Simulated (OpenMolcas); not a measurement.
# GeSiH4F2 (SMILES F[SiH](F)[GeH3]): a chain of runs, part 3 of 3

OpenMolcas 26.06. The steps go on from the part before.

## Step 6: The energy along one coordinate at MC-PDFT[tPBE](2,2)/ANO-RCC-VDZP (DKH2, RICD fitting) (run 5)

step5.input reads:

```
* F2GeH4Si MC-PDFT
>>> COPY $CurrDir/step2.RasOrb $Project.RasOrb
>>> ForEach K in (1, 2, 3, 4, 5, 6, 7, 8, 9)
&GATEWAY
Coord=$CurrDir/point$K.xyz
Basis=ANO-RCC-VDZP
Group=NoSym
RICD
&SEWARD
&RASSCF
FileOrb=$Project.RasOrb
Spin=1
Nactel=2 0 0
Inactive=33
Ras2=2
OrbListing=Nothing
OrbAppear=Compact
&MCPDFT
KSDFT=T:PBE
>>> EndDo
```

On the command line:

```sh
export MOLCAS_MEM=1860
pymolcas step5.input > step5.log
```

Log:

```text
--- Start Module: gateway ---

                                              &GATEWAY

                       available to each process: 1.9 GB of memory, 1 thread

++    Symmetry information:
      ---------------------

                    Character Table for C1

                             E
                    a        1  x, y, xy, Rz, z, xz, Ry, yz, Rx, I
--

++    Basis set information:
      ----------------------

      Basis set label: F.ANO-RCC...3S2P1D.

      Electronic valence basis set:
      ------------------
      Associated Effective Charge   9.000000 au
      Associated Actual Charge      9.000000 au
      Nuclear Model: Point charge

      Shell  nPrim  nBasis  Cartesian Spherical Contaminant
         s      14       3        X
         p       9       2        X
         d       4       1                 X

      Basis set label: SI.ANO-RCC...4S3P1D.

      Electronic valence basis set:
      ------------------
      Associated Effective Charge  14.000000 au
      Associated Actual Charge     14.000000 au
      Nuclear Model: Point charge

      Shell  nPrim  nBasis  Cartesian Spherical Contaminant
         s      17       4        X
         p      12       3        X
         d       5       1                 X

      Basis set label: F.ANO-RCC...3S2P1D.

      Electronic valence basis set:
      ------------------
      Associated Effective Charge   9.000000 au
      Associated Actual Charge      9.000000 au
      Nuclear Model: Point charge

      Shell  nPrim  nBasis  Cartesian Spherical Contaminant
         s      14       3        X
         p       9       2        X
         d       4       1                 X

      Basis set label: GE.ANO-RCC...5S4P2D.

      Electronic valence basis set:
      ------------------
      Associated Effective Charge  32.000000 au
      Associated Actual Charge     32.000000 au
      Nuclear Model: Point charge

      Shell  nPrim  nBasis  Cartesian Spherical Contaminant
         s      20       5        X
         p      17       4        X
         d      11       2                 X

      Basis set label: H.ANO-RCC...2S1P.

      Electronic valence basis set:
      ------------------
      Associated Effective Charge   1.000000 au
      Associated Actual Charge      1.000000 au
      Nuclear Model: Point charge

      Shell  nPrim  nBasis  Cartesian Spherical Contaminant
         s       8       2        X
         p       4       1        X
--

++    Molecular structure info:
      -------------------------

                    ************************************************
                    **** Cartesian Coordinates / bohr, angstrom ****
                    ************************************************

     Center  Label                x              y              z                     x              y              z
        1      F1               2.580364      -2.467043       2.397705              1.365470      -1.305503       1.268811
        2      SI2              2.274418      -0.025517       0.665771              1.203570      -0.013503       0.352311
        3      F3               3.867835      -0.516468      -1.839250              2.046770      -0.273303      -0.973289
[... 4 lines of this table left out ...]
        8      H8              -2.346719       2.845922      -2.114583             -1.241830       1.505997      -1.118989

                    ***************************************
                    *    InterNuclear Distances / bohr    *
                    ***************************************

               1 F1            2 SI2           3 F3            4 GE4           5 H5            6 H6
    1 F1       0.000000
    2 SI2      3.009028        0.000000
    3 F3       4.838813        3.009176        0.000000
    4 GE4      6.184668        4.492330        6.184885        0.000000
    5 H5       4.463396        2.519005        4.463447        6.030566        0.000000
    6 H6       7.074168        6.109786        8.536265        2.902630        7.025211        0.000000
    7 H7       7.045342        6.134144        7.048617        2.899719        8.267802        4.732854
    8 H8       8.536070        6.109863        7.071220        2.902678        7.027811        4.720825

               7 H7            8 H8
    7 H7       0.000000
    8 H8       4.732819        0.000000

                    *******************************************
                    *    InterNuclear Distances / angstrom    *
                    *******************************************

               1 F1            2 SI2           3 F3            4 GE4           5 H5            6 H6
    1 F1       0.000000
    2 SI2      1.592309        0.000000
    3 F3       2.560590        1.592387        0.000000
    4 GE4      3.272785        2.377239        3.272900        0.000000
    5 H5       2.361927        1.333000        2.361954        3.191238        0.000000
    6 H6       3.743488        3.233160        4.517197        1.536006        3.717582        0.000000
    7 H7       3.728234        3.246049        3.729967        1.534465        4.375132        2.504519
    8 H8       4.517094        3.233200        3.741928        1.536031        3.718957        2.498153

               7 H7            8 H8
    7 H7       0.000000
    8 H8       2.504500        0.000000

[... 153 lines left out ...]
      Convergence after 12 iterations
[... 12 lines left out ...]
      conf/sym  11     Coeff  Weight
[... 14 lines left out ...]
      RASSCF energy for state  1                  -2588.14529670
[... 42 lines left out ...]
      Dipole Moment (debye):
[... 125 lines left out ...]
      Wave function energy weight                0.00
[... 279 lines left out ...]
      Nuclear repulsion energy =  355.50616088
[... 90 lines left out ...]
      printout of CI-coefficients larger than  0.05 for root  1
[... 9 lines left out ...]
      *                                                    Final results                                                     *
[... 19 lines left out ...]
::    RASSCF root number  1 Total energy:  -2588.15612587
[... 99 lines left out ...]
      Spin density orbitals for root   1 are written to the SPDORB.1 file
[... 117 lines left out ...]
      Total MCPDFT energy for state   1                                 -2590.64186553
[... 297 lines left out ...]
      Convergence after 10 iterations
[... 12 lines left out ...]
      conf/sym  11     Coeff  Weight
[... 14 lines left out ...]
      RASSCF energy for state  1                  -2588.15112010
[... 42 lines left out ...]
      Dipole Moment (debye):
[... 125 lines left out ...]
      Wave function energy weight                0.00
[... 279 lines left out ...]
      Nuclear repulsion energy =  353.65241459
[... 90 lines left out ...]
      printout of CI-coefficients larger than  0.05 for root  1
[... 9 lines left out ...]
      *                                                    Final results                                                     *
[... 19 lines left out ...]
::    RASSCF root number  1 Total energy:  -2588.13016064
[... 99 lines left out ...]
      Spin density orbitals for root   1 are written to the SPDORB.1 file
[... 117 lines left out ...]
      Total MCPDFT energy for state   1                                 -2590.61656506
[... 297 lines left out ...]
      Convergence after 10 iterations
[... 12 lines left out ...]
      conf/sym  11     Coeff  Weight
[... 14 lines left out ...]
      RASSCF energy for state  1                  -2588.09602493
[... 42 lines left out ...]
      Dipole Moment (debye):
[... 125 lines left out ...]
      Wave function energy weight                0.00
[... 279 lines left out ...]
      Nuclear repulsion energy =  351.33277392
[... 90 lines left out ...]
      printout of CI-coefficients larger than  0.05 for root  1
[... 9 lines left out ...]
      *                                                    Final results                                                     *
[... 19 lines left out ...]
::    RASSCF root number  1 Total energy:  -2588.05997896
[... 99 lines left out ...]
      Spin density orbitals for root   1 are written to the SPDORB.1 file
[... 117 lines left out ...]
      Total MCPDFT energy for state   1                                 -2590.54391198
[... 297 lines left out ...]
      Convergence after  9 iterations
[... 12 lines left out ...]
      conf/sym  11     Coeff  Weight
[... 14 lines left out ...]
      RASSCF energy for state  1                  -2588.03329274
[... 42 lines left out ...]
      Dipole Moment (debye):
[... 124 lines left out ...]
      Wave function energy weight                0.00
[... 279 lines left out ...]
      Nuclear repulsion energy =  349.05919540
[... 90 lines left out ...]
      printout of CI-coefficients larger than  0.05 for root  1
[... 9 lines left out ...]
      *                                                    Final results                                                     *
[... 19 lines left out ...]
::    RASSCF root number  1 Total energy:  -2588.01933481
[... 98 lines left out ...]
      Spin density orbitals for root   1 are written to the SPDORB.1 file
[... 117 lines left out ...]
      Total MCPDFT energy for state   1                                 -2590.49579433
[... 297 lines left out ...]
      Convergence after  9 iterations
[... 12 lines left out ...]
      conf/sym  11     Coeff  Weight
[... 14 lines left out ...]
      RASSCF energy for state  1                  -2588.01537767
[... 42 lines left out ...]
      Dipole Moment (debye):
[... 41 lines left out ...]
      NBO located      1.000 non-bonded electrons on atom SI2
      NBO located      0.996 non-bonded electrons on atom SI2
      NBO located      0.998 non-bonded electrons on atom SI2
      NBO located      0.998 non-bonded electrons on atom SI2
      NBO located      1.000 non-bonded electrons on atom F3
      NBO located      0.993 non-bonded electrons on atom F3
      NBO located      1.009 non-bonded electrons on atom GE4
      NBO located      1.003 non-bonded electrons on atom GE4
      NBO located      1.003 non-bonded electrons on atom GE4
      NBO located      1.001 non-bonded electrons on atom GE4
      NBO located      0.998 non-bonded electrons on atom GE4
      NBO located      0.998 non-bonded electrons on atom GE4
      NBO located      0.998 non-bonded electrons on atom GE4
      NBO located      1.000 non-bonded electrons on atom GE4
      NBO located      1.000 non-bonded electrons on atom GE4
      NBO located      1.000 non-bonded electrons on atom GE4
      NBO located      1.000 non-bonded electrons on atom GE4
      NBO located      1.000 non-bonded electrons on atom GE4
      NBO located      1.000 non-bonded electrons on atom GE4
      NBO located      1.000 non-bonded electrons on atom GE4
      The remaining   11.650 electrons are to be considered as diffuse
--

--

      Average orbitals are written to the RASORB file
      Natural orbitals for root   1 are written to the RASORB.1 file
      Spin density orbitals for root   1 are written to the SPDORB.1 file

--- Stop Module: rasscf /rc=_RC_ALL_IS_WELL_ ---
--- Module rasscf spent 3 seconds ---

--- Start Module: mcpdft ---

                                              &MCPDFT

                       available to each process: 1.9 GB of memory, 1 thread

 ###############################################################################
 ###    WARNING: Deprecation warning: KSDF should be replaced                ###
 ###    with FUNC keyword                                                    ###
 ###############################################################################

++    Wave function specifications:
      -----------------------------

      Number of closed shell electrons          66
      Number of electrons in active shells       2
      Max number of holes in RAS1 space          0
      Max nr of electrons in RAS3 space          0
      Number of inactive orbitals               33
      Number of active orbitals                  2
      Number of secondary orbitals              58
      Spin quantum number                      0.0
      State symmetry                             1
      Number of CSFs                             3
      Number of RASSCF root(s) available         1
--

++    Orbital specifications:
      -----------------------

      Symmetry species                           1
                                                 a
      Frozen orbitals                            0
      Inactive orbitals                         33
      Active orbitals                            2
      RAS1 orbitals                              0
      RAS2 orbitals                              2
      RAS3 orbitals                              0
      Secondary orbitals                        58
      Deleted orbitals                           0
      Number of basis functions                 93
--

++    MCPDFT specifications:
      ----------------------

      Cholesky decomposition                     On
      Type of calculation                        MC-PDFT
      On-Top Functional                          T:PBE
      Exchange scaling factor                    1.00
      Correlation scaling factor                 1.00
      Wave function energy weight                0.00
--

      Numerical integration parameters
      --------------------------------
      Radial quadrature type:                         MHL
      Size of radial grid:                            75
      Lebedev angular grid:                           29
      Angular grid pruned with the crowding factor:  3.00E+00
                                 and fading factor:  6.00E+00
      Screening threshold for integral computation:   1.00E-11
      Radial quadrature accuracy:                     1.00E-25
      Maximum batch size:                             128
      AO values are stored on disk

++    DFT functional specifications:
      ------------------------------
      Using Libxc version: 6.2.2
      Please cite the following reference:
      S. Lehtola, C. Steigemann, M. J.T. Oliveira, and M. A.L. Marques.,  SoftwareX 7, 1–5 (2018) doi:10.1016/j.softx.2017.11.002

      * Perdew, Burke & Ernzerhof
        - J. P. Perdew, K. Burke, and M. Ernzerhof.,  Phys. Rev. Lett. 77, 3865 (1996) doi:10.1103/PhysRevLett.77.3865
        - J. P. Perdew, K. Burke, and M. Ernzerhof.,  Phys. Rev. Lett. 78, 1396 (1997) doi:10.1103/PhysRevLett.78.1396
      * Perdew, Burke & Ernzerhof
        - J. P. Perdew, K. Burke, and M. Ernzerhof.,  Phys. Rev. Lett. 77, 3865 (1996) doi:10.1103/PhysRevLett.77.3865
        - J. P. Perdew, K. Burke, and M. Ernzerhof.,  Phys. Rev. Lett. 78, 1396 (1997) doi:10.1103/PhysRevLett.78.1396
--
   File JOBOLD not found -- use JOBIPH.
      The MO-coefficients are taken from the file:
      JOBIPH
 Reference MC-SCF energies taken from JOBIPH

++    MC-PDFT RESULTS, STATE 0001
      ---------------------------

      MCSCF reference energy                                            -2588.01537767

      Integrated total density:                                                 68.000
      Integrated alpha density before functional transformation:                34.000
      Integrated  beta density before functional transformation:                34.000
      Integrated alpha density  after functional transformation:                34.981
      Integrated  beta density  after functional transformation:                33.019
      Integrated alpha tau     before functional transformation:                 0.000
      Integrated  beta tau     before functional transformation:                 0.000
      Integrated alpha tau      after functional transformation:                 0.000
      Integrated  beta tau      after functional transformation:                 0.000
      NOTE:
      Densities after transformation are intermediate quantities
      and should not be interpreted as real spin densities

      Exchange energy scaling factor                                          1.000000
      Correlation energy scaling factor                                       1.000000

      Integrated alpha exchange energy                                      -60.579098
      Integrated beta  exchange energy                                      -59.878824
      Integrated  correlation   energy                                       -2.767367

      Nuclear Repulsion energy                                            347.78272976
      CASSCF contribution energy                                        -2467.26637958
      On-top energy                                                      -123.22528900

      Total MCPDFT energy for state   1                                 -2590.49166859
--

::    MCPDFT root number  1 Total energy:  -2590.49166859

--- Stop Module: mcpdft /rc=_RC_ALL_IS_WELL_ ---
--- Module mcpdft spent 1 second ---

>>> END FOREACH

.##################.
.# Happy landing! #.
.##################.

    Timing: Wall=110.76 User=97.82 System=11.71
```

It took 1.9 min on 1 thread of AMD EPYC 7R43 (Zen 3), shared host; peak memory 0.25 GiB.

The scan, from its lowest point:

```csv
H5–Si2 (Å),energy (kJ/mol)
1.333,28.4
1.481,0.0
1.629,12.4
1.851,66.4
2.148,156.8
2.518,257.2
2.962,338.2
3.555,383.5
4.443,394.3
```

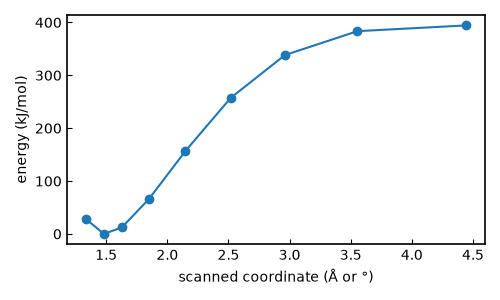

Energy along the scan.

## Step 7: Summary of results

This closing draws on all 3 parts.

```
                                                         quantity           value
                               run 1, HF/ANO-RCC-MB: total energy  -2587.82302 Eh
                              run 1, HF/ANO-RCC-MB: dipole moment          2.33 D
                                run 1, HF/ANO-RCC-MB: HOMO energy       -12.18 eV
                                run 1, HF/ANO-RCC-MB: LUMO energy         3.83 eV
                              run 1, HF/ANO-RCC-MB: HOMO–LUMO gap        16.01 eV
                    run 2, CASSCF(2,2)/ANO-RCC-VDZP: total energy  -2588.15613 Eh
  run 2, CASSCF(2,2)/ANO-RCC-VDZP: dipole moment (CASSCF density)          2.06 D
       run 3, CASPT2(2,2)/ANO-RCC-VDZP: lowest energy of the scan  -2588.90813 Eh
    run 4, SC-NEVPT2(2,2)/ANO-RCC-VDZP: lowest energy of the scan  -2588.90224 Eh
run 5, MC-PDFT[tPBE](2,2)/ANO-RCC-VDZP: lowest energy of the scan  -2590.64187 Eh
```
